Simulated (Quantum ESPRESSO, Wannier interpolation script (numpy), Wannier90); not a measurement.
# Berry curvature and Hall response of MnPt, part 3 of 3

Aim: the intrinsic anomalous Hall and Nernst conductivities of MnPt, and how far they are converged.

Quantum ESPRESSO and Wannier90; PBE, plane waves, spinors with spin–orbit coupling; Wannier interpolation.

So far. Step 9 (Sums over the zone): On the meshes from coarse to fine the spin Hall component x:yz at 300 K reads 433, 388 and 389 (hbar/e) S/cm. The last step changes it by under 1 %.

**10. Spin Hall conductivity by postw90**

Level of this step: PBE plane-wave DFT on spinors with spin-orbit coupling, PseudoDojo norm-conserving fully relativistic potentials; Wannier interpolation, rigid bands, intrinsic parts; majority spin along the axis (Wannier90).

postw90 gives one component by its own formula, as a check of size and sign.

The input, w.win:

```
(the same file with)
berry = true
berry_task = shc
shc_method = qiao
berry_kmesh = 20 20 16
shc_alpha = 1
shc_beta = 2
shc_gamma = 3
kubo_adpt_smr = false
kubo_smr_fixed_en_width = 0.05
fermi_energy_min = 18.5356
fermi_energy_max = 20.5356
fermi_energy_step = 0.1
```

Launch:

```console
OMP_NUM_THREADS=1 mpirun -n 4 postw90.x w > shc.out
```

Log:

```text
[excerpt: banners, tables of k-points and intermediate centres left out]
                                    SYSTEM
                                    ------
                              Lattice Vectors (Ang)
                    a_1     2.830000   0.000000   0.000000
                    a_2     0.000000   2.830000   0.000000
                    a_3     0.000000   0.000000   3.660000
                   Unit Cell Volume:      29.31257  (Ang^3)
                        Reciprocal-Space Vectors (Ang^-1)
                    b_1     2.220207   0.000000   0.000000
                    b_2     0.000000   2.220207   0.000000
                    b_3     0.000000   0.000000   1.716717
 *----------------------------------------------------------------------------*
 |   Site       Fractional Coordinate          Cartesian Coordinate (Ang)     |
 +----------------------------------------------------------------------------+
 | mn   1   0.00000   0.00000   0.00000   |    0.00000   0.00000   0.00000    |
 | pt   1   0.50000   0.50000   0.50000   |    1.41500   1.41500   1.83000    |
 *----------------------------------------------------------------------------*
 *-------------------------------- POSTW90 -----------------------------------*
 |  Number of Wannier Functions               :                36             |
 |  Number of electrons per state             :                 1             |
 |  Scissor shift applied to conduction bands :             0.000             |
 |  Number of valence bands                   :       not defined             |
 |  Fermi energy     :      21 steps from   18.536 to   20.536 eV             |
 |  Output verbosity (1=low, 5=high)          :                 1             |
 |  Timing Level (1=low, 5=high)              :                 1             |
[... cut ...]
 +----------------------------------------------------------------------------+
 | Completeness relation is fully satisfied [Eq. (B1), PRB 56, 12847 (1997)]  |
 +----------------------------------------------------------------------------+
 |                  b_k Vectors (Ang^-1) and Weights (Ang^2)                  |
 |                  ----------------------------------------                  |
 |            No.         b_k(x)      b_k(y)      b_k(z)        w_b           |
 |            ---        --------------------------------     --------        |
 +----------------------------------------------------------------------------+
 |                           b_k Directions (Ang^-1)                          |
 |                           -----------------------                          |
 |            No.           x           y           z                         |
 |            ---        --------------------------------                     |
 +----------------------------------------------------------------------------+
 Reading restart information from file w.chk :
 written on   at 21:45:41 ... done
 Reading overlaps from w.mmn in get_AA_R
 Reading spin matrices from w.spn in get_SS_R : Created
 Reading spin matrices from w.spn in get_SHC_R : Created
 Reading overlaps from w.mmn in get_SHC_R
 Properties calculated in module  b e r r y
   * Spin Hall Conductivity
     Qiao's SHC (Phys.Rev.B 98.214402)
     Fermi energy scan
 Calculation started
   k-points       wall      diff
 Interpolation grid: 20 20 16
 Using fixed smearing
       fixed smearing width    0.050 eV
 Output data files related to Spin Hall conductivity:
   * w-shc-fermiscan.dat
 All done: postw90 exiting
```

The component asked for, z:xy, has its spin off the axis of the moments.

T = 0 K, mesh [20, 20, 16]. The spin Hall conductivity, z:xy by shift of the Fermi energy, zero at the Fermi energy typed for the model:

```csv
shift of the Fermi energy (eV),"spin Hall conductivity, z:xy ((hbar/e) S/cm)"
-1.000,1210
-0.900,1693
-0.800,1187
-0.700,820
-0.600,753
-0.500,608
-0.400,417
-0.300,514
-0.200,446
-0.100,176
0.000,55.2
0.100,-77.1
0.200,-70.4
0.300,-45
0.400,47.7
0.500,-22.3
0.600,6.1
0.700,248
0.800,208
0.900,160
1.000,379
```

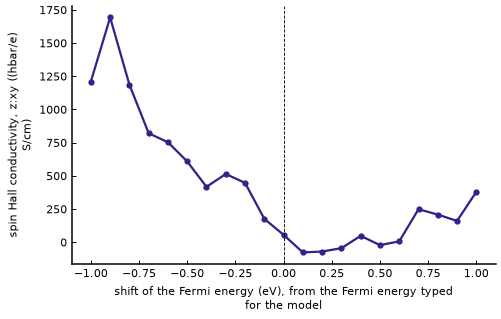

Spin Hall conductivity, z:xy against shift of the Fermi energy.

The scan is centred on the Fermi energy typed for the model. At zero temperature and on this coarse mesh it is a rough check: at zero shift it gives 55.2, and the dense sum at 300 K gave 76.8 for this component, at a Fermi energy moved by +52 meV. The two also damp close pairs of states differently (0.05 and 0.02 eV), which matters where spin–orbit splittings are that small.

**11. Size in conductance quanta**

The volume an atom is 14.66 Å³, and its cube root, d = 2.45 Å, serves as a length scale. One conductance quantum over that length gives (e²/h)/d = 3.874×10⁻⁵ S / 2.45×10⁻⁸ cm = 1581 S/cm. The computed -888 S/cm is -0.56 of that. For a sample with a resistivity of 50 μΩ cm (σ = 2×10⁴ S/cm, a value assumed for the example) the Hall angle would be -888/20000 = -4.4 %.

**12. Outcome**

```
state                                                     : ferromagnetic
anomalous Hall conductivity at 300 K (yz, zx, xy)         : -888, 0, 0 S/cm
anomalous Nernst conductivity at 300 K                    : -2.2, 0, 0 A/(m K), in doubt
spin Hall conductivity x:yz (spin:current,field) at 300 K : 389 (hbar/e) S/cm
Wannier functions                                         : 36, miss along the path 18 meV r.m.s. near the Fermi energy
```

At 300 K the intrinsic Hall conductivity along the spin axis is -888 S/cm. The spin Hall conductivity x:yz is 389 (hbar/e) S/cm. Within ±1.0 eV this spin Hall component is largest in size, about 986, with the Fermi energy shifted by -0.95 eV; away from zero shift the mesh wasn't checked. In doubt: the Nernst value (not checked against a second model). A shift of the Fermi energy by ±0.1 eV moves the largest component between -1177 and -607 S/cm, so doping, disorder or another functional can change it much. The curvature is concentrated in small spots (up to 416 Å² on the map), which is why the sums need dense meshes. The search found 4 touching points with a Chern number within 0.2 eV of the Fermi energy; their charges sum to +0. In the results only the spin Hall component with the spin along the moments is given; where spin–orbit splittings are small, it also hangs on the damping of close pairs (0.02 eV here). Only the intrinsic part is computed; wherever there are carriers, scattering adds side-jump and skew parts of either sign. The typed magnetic state was kept; it was not shown to be the lowest, and a real sample may order otherwise.

[Logs and program files are shortened in this print: banners, set-up blocks, solver, clock and traceback lines can be left out without a mark of their own.]

[Logs are printed without paths, hosts, clocks, repeated set-up lines and the standing remarks that a program may print on its own settings, such as how far it seeks lower states.]

[Hosts, paths, dates, database ids (printed as entryN), source tags and the programs' standing remarks are cut or masked in the printed files.]

[Where a cell is said to come from a database of computed structures, the database is the Materials Project.]

[Lattice constants of own cells that a recipe calls measured were typed without a cited source.]

[This study's Quantum ESPRESSO runs used version 7.5.]
